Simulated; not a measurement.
The bromine ion Br⁴⁺; electrons: [Ar] 3d10 4s2 4p1 (4p1/2: 1). Theory: Dirac Kohn-Sham, BLYP, spin-unpolarised, spherical densities, finite nucleus (computed with the in-house radial solver).

```
Z 35
configuration [Ar] 3d10 4s2 4p1
relativity Dirac
functional b88,lyp
spin unpolarised
j_filling energy
nucleus finite rms 4.1629 fm
c 137.035999084
```

Wanted: the large and small radial components of the 3d3/2 spinor.

The spinor has κ = 2: the large component has l = 2 and 0 radial nodes, the small one has l = 1. The small component carries 0.058 % of the norm; ⟨r⟩ = 0.583 bohr and the eigenvalue is −120.9 eV.

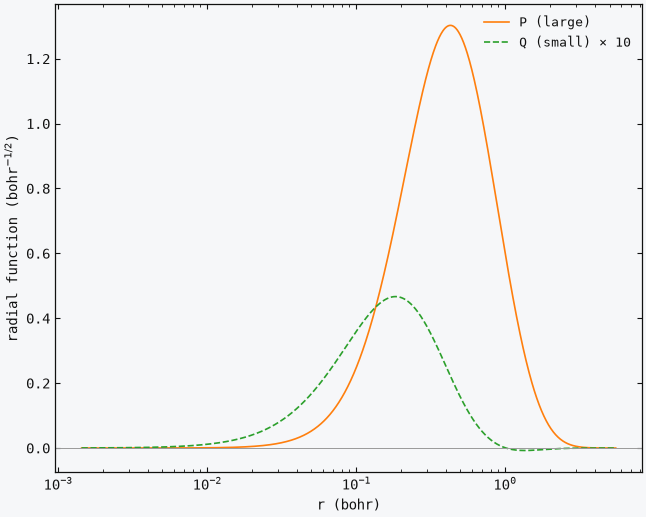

Run time: the run behind this took 0.14 s (wall time) on one thread (processor not recorded).
